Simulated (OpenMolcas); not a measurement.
# Multiconfigurational calculation for Ti²⁺

Ti²⁺, among 6 point charges of −0.65 e at 1.97 Å, trigonal prism (D3h), axial distortion 0.99, whose field is part of the energies. Computed at this level: state-averaged SS-CASPT2, IPEA shift 0.25, imaginary shift 0.1 hartree, closed shells 3s 3p correlated, active space 2 electrons in the shell 3d, basis ANO-RCC-VDZP, DKH2 scalar Hamiltonian, spin-orbit coupling by RASSI with atomic mean-field integrals (OpenMolcas).

The input:
```
&GATEWAY
Coord
1

Ti 0.0 0.0 0.0
Basis=ANO-RCC-VDZP
Group=NoSym
NoMove
AngMom=0.0 0.0 0.0
AMFI
XField
6 Angstrom 0
1.477923 0.000000 1.302552 -0.650000
-0.738962 1.279919 1.302552 -0.650000
-0.738962 -1.279919 1.302552 -0.650000
1.477923 0.000000 -1.302552 -0.650000
-0.738962 1.279919 -1.302552 -0.650000
-0.738962 -1.279919 -1.302552 -0.650000
&SEWARD
&RASSCF
FileOrb=start.orb
Symmetry=1
Spin=3
nActEl=2 0 0
Inactive=9
Ras2=5
CIRoot=10 10 1
SDav=10
CIMx=300
Iter=120 100
PrWF=0.3
OrbListing=Nothing
MaxOrb=0
>>> COPY $Project.JobIph JOB001
&RASSCF
FileOrb=start.orb
Symmetry=1
Spin=1
nActEl=2 0 0
Inactive=9
Ras2=5
CIRoot=15 15 1
SDav=15
CIMx=300
Iter=120 100
PrWF=0.3
OrbListing=Nothing
MaxOrb=0
>>> COPY $Project.JobIph JOB002
&RASSI
NrOfJobIphs=2 10 15
1 2 3 4 5 6 7 8 9 10
1 2 3 4 5 6 7 8 9 10 11 12 13 14 15
IphNames
JOB001
JOB002
EJob
SpinOrbit
DIPRint=1.0
SOCoupling=1000.0
Subsets=2
Property=9
'ANGMOM' 1 'ANGMOM' 2 'ANGMOM' 3 'MLTPL  1' 1 'MLTPL  1' 2 'MLTPL  1' 3
'AMFI' 1 'AMFI' 2 'AMFI' 3
SOProperty=3
'ANGMOM' 1 'ANGMOM' 2 'ANGMOM' 3
>>> COPY JOB001 $Project.JobIph
&CASPT2
Multistate=10 1 2 3 4 5 6 7 8 9 10
NoMult
Frozen=5
IPEA=0.25
Imaginary=0.1
MaxIter=60
WThr=0.0 0.3 0.05
PrWF=0.5
NoMix
>>> COPY JOB002 $Project.JobIph
&CASPT2
Multistate=15 1 2 3 4 5 6 7 8 9 10 11 12 13 14 15
NoMult
Frozen=5
IPEA=0.25
Imaginary=0.1
MaxIter=60
WThr=0.0 0.3 0.05
PrWF=0.5
NoMix
```

The file start.orb holds starting orbitals from an earlier step. A driver script formed the levels outside the program, from RASSI's spin-orbit matrix and the CASPT2 energies (for multi-state variants, the effective Hamiltonian), averaged over the components of each term or state. The log and the time are those of the CASPT2 step.

Hardware: 1 thread of Arm Neoverse V2, 24 GiB of memory available, shared host.

Launched with:
```bash
OMP_NUM_THREADS=1 MOLCAS_MEM=1689 MOLCAS_PROJECT=a pymolcas a.inp > a.log  # once for each step of the input, in one work folder
```

The program's output (extracts):
```
--- CASPT2 ---
Orbital specifications:
      -----------------------

      Symmetry species                           1
                                                 a
      Frozen orbitals                            5
      Inactive orbitals                          4
      Active orbitals                            5
      Secondary orbitals                        20
      Deleted orbitals                           0
      Number of basis functions                 34
Type of calculation                        SS-CASPT2
      Fock operator                              state-specific
      IPEA shift                                 0.25
      Real shift                                 0.00
      Imaginary shift                            0.10
      The input orbitals will be transformed to quasi-canonical
Reference energy:        -854.1684249430
      E2 (Non-variational):      -0.2318292310
      Shift correction:          -0.0001376897
      E2 (Variational):          -0.2319669207
      Total energy:            -854.4003918637
      Residual norm:              0.0000001389
      Reference weight:           0.95408
      Contributions to the CASPT2 correlation energy
      Active & Virtual Only:         -0.0054003782
      One Inactive Excited:          -0.0759280281
      Two Inactive Excited:          -0.1505008246
Reference energy:        -854.1684249408
      E2 (Non-variational):      -0.2324928930
      Shift correction:          -0.0001530414
      E2 (Variational):          -0.2326459343
      Total energy:            -854.4010708751
      Residual norm:              0.0000002008
      Reference weight:           0.95351
      Contributions to the CASPT2 correlation energy
      Active & Virtual Only:         -0.0056577470
      One Inactive Excited:          -0.0763197049
      Two Inactive Excited:          -0.1505154411
::    CASPT2 Root  1     Total energy:   -854.40039186
::    CASPT2 Root  2     Total energy:   -854.40107088
::    CASPT2 Root  3     Total energy:   -854.39056692
::    CASPT2 Root  4     Total energy:   -854.39054638
::    CASPT2 Root  5     Total energy:   -854.38803428
::    CASPT2 Root  6     Total energy:   -854.38803356
::    CASPT2 Root  7     Total energy:   -854.38664332
::    CASPT2 Root  8     Total energy:   -854.34607068
::    CASPT2 Root  9     Total energy:   -854.33664733
::    CASPT2 Root 10     Total energy:   -854.33664752
--- CASPT2 ---
Orbital specifications:
      -----------------------

      Symmetry species                           1
                                                 a
      Frozen orbitals                            5
      Inactive orbitals                          4
      Active orbitals                            5
      Secondary orbitals                        20
      Deleted orbitals                           0
      Number of basis functions                 34
Type of calculation                        SS-CASPT2
      Fock operator                              state-specific
      IPEA shift                                 0.25
      Real shift                                 0.00
      Imaginary shift                            0.10
      The input orbitals will be transformed to quasi-canonical
Reference energy:        -854.1220765743
      E2 (Non-variational):      -0.2454482463
      Shift correction:          -0.0003074669
      E2 (Variational):          -0.2457557132
      Total energy:            -854.3678322875
      Residual norm:              0.0000009511
      Reference weight:           0.94540
      Contributions to the CASPT2 correlation energy
      Active & Virtual Only:         -0.0128118420
      One Inactive Excited:          -0.0753414323
      Two Inactive Excited:          -0.1572949720
Reference energy:        -854.1110944118
      E2 (Non-variational):      -0.2471177989
      Shift correction:          -0.0007427204
      E2 (Variational):          -0.2478605193
      Total energy:            -854.3589549311
      Residual norm:              0.0000004879
      Reference weight:           0.94097
      Contributions to the CASPT2 correlation energy
      Active & Virtual Only:         -0.0149865839
      One Inactive Excited:          -0.0764552699
      Two Inactive Excited:          -0.1556759451
::    CASPT2 Root  1     Total energy:   -854.36783229
::    CASPT2 Root  2     Total energy:   -854.35895493
::    CASPT2 Root  3     Total energy:   -854.35927995
::    CASPT2 Root  4     Total energy:   -854.35347382
::    CASPT2 Root  5     Total energy:   -854.35347177
::    CASPT2 Root  6     Total energy:   -854.34450076
::    CASPT2 Root  7     Total energy:   -854.34434987
::    CASPT2 Root  8     Total energy:   -854.32467972
::    CASPT2 Root  9     Total energy:   -854.32450455
::    CASPT2 Root 10     Total energy:   -854.32202820
::    CASPT2 Root 11     Total energy:   -854.31606143
::    CASPT2 Root 12     Total energy:   -854.31606101
::    CASPT2 Root 13     Total energy:   -854.30644044
::    CASPT2 Root 14     Total energy:   -854.30660160
::    CASPT2 Root 15     Total energy:   -854.24212968
```

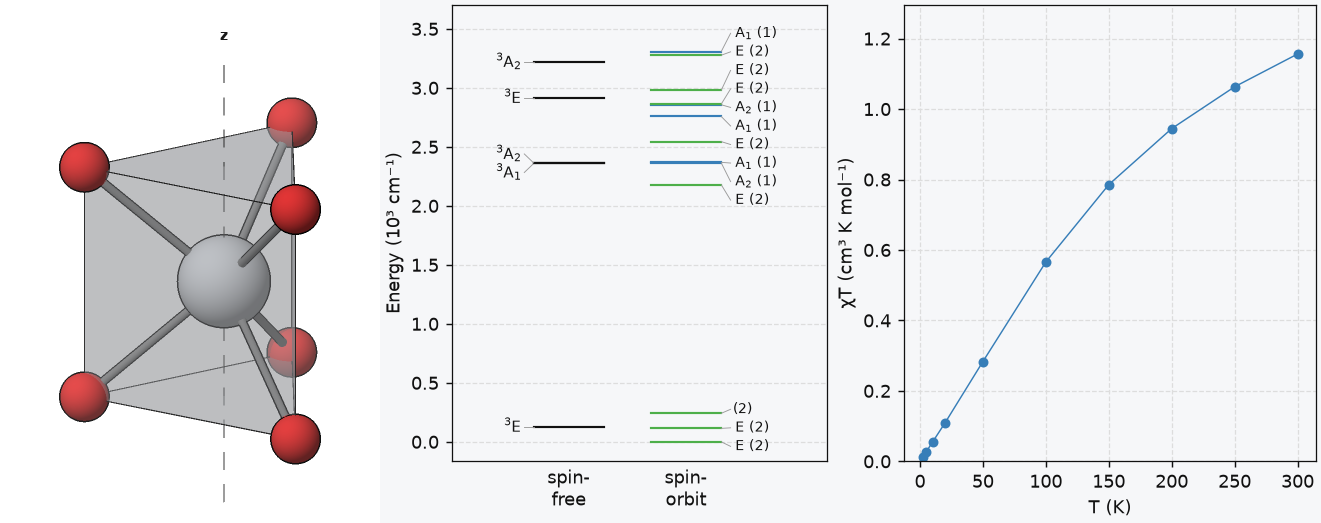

Fig. 1: Ti²⁺ (3d²) among 6 point charges of −0.65 e at 1.97 Å, arranged as: trigonal prism (D3h), axial distortion 0.99, with its levels and susceptibility. Labels give the representation in O, Td, D4 or D3 as the site allows (double group for half-integer spin) where it could be assigned and, in brackets, the degeneracy; spin-free states, where drawn, share the zero of the spin-orbit levels. Powder susceptibility by Van Vleck's formula. The ground level is E, doubly degenerate, 100 % from states of spin multiplicity 3. Its principal g values are all close to zero. The next level lies at 114 cm⁻¹ (E). The lowest spin-free state is ³E, from the free-ion F term; of the same spin there follow at 2,230 cm⁻¹ (³A₁), 2,240 cm⁻¹ (³A₂) and 2,790 cm⁻¹ (³E) above it. χT is 0.0110 cm³ K mol⁻¹ at 2 K and 1.16 at 300 K, an effective moment of 3.04 μB.

Summary:

- outcome: converged
- energy of the lowest spin-free term: −854.40073 hartree
- energy of the lowest spin-orbit level: −854.40132 hartree
- CASPT2 correlation energy: −0.2323 hartree
- largest spread among components of a term: 149.0 cm⁻¹
- lowest reference weight: 0.921
- wall time: 2 s

Remarks:

The components of ³E, which symmetry makes degenerate, are split by 149 cm⁻¹ in CASPT2, and those of 1 more by over 50 cm⁻¹. This is an artefact; the levels of such states rest on averages and are uncertain by about as much. Limits: point charges lack covalency, field too small at true ligand charges.
